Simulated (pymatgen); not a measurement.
# V₅Ge₃ seen with X-rays and with neutrons

V₅Ge₃, tetragonal, space group I4/mcm (No. 140); a = 9.576 Å and c = 4.853 Å (computed by DFT). The two patterns below are simulations from the same structure, for X-rays of 0.5 Å and neutrons of 1.494 Å (without magnetic scattering). The axis Q = 4π sin θ/λ doesn’t depend on the wavelength, so lines of the same planes stand at the same place.

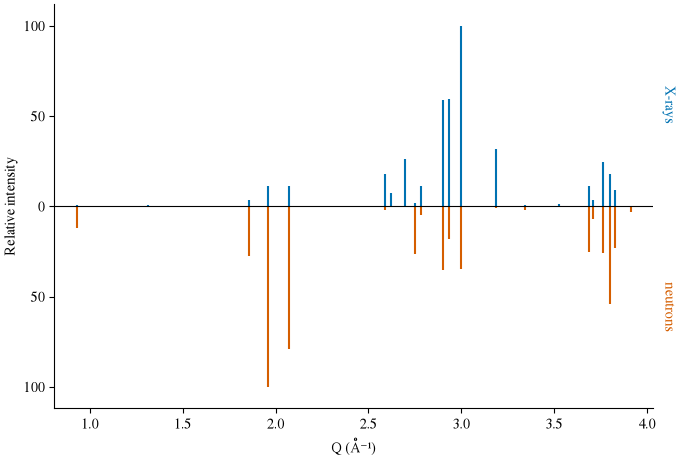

In the range that both cover, (411) (d = 2.095 Å) is the strongest line with X-rays and (211) (d = 3.211 Å) with neutrons. (211) goes from 11 % with X-rays to 100 % with neutrons. (411) goes from 100 % with X-rays to 35 % with neutrons. X-rays scatter from electrons, so Ge with 32 of them outweighs V with 23, and the atoms' scattering falls off towards high Q. Neutrons scatter from nuclei, without such a fall-off, and with scattering lengths that have nothing to do with the number of electrons: 8.2 fm for Ge and −0.4 fm for V. The negative sign of V means a phase opposite to that of the other nuclei. Both patterns are scaled to their strongest line in the range shown; lines under about 0.5 % are missing. The structure is taken as given: this run doesn't tell whether it is the form that the compound takes at room conditions.

Run times and hardware (pymatgen, V5Ge3), all on 1 thread of Arm Neoverse V2, shared host:

| run | wall time |
| --- | --- |
| X-ray powder pattern | 1.3 s |
| neutron powder pattern | 1.3 s |
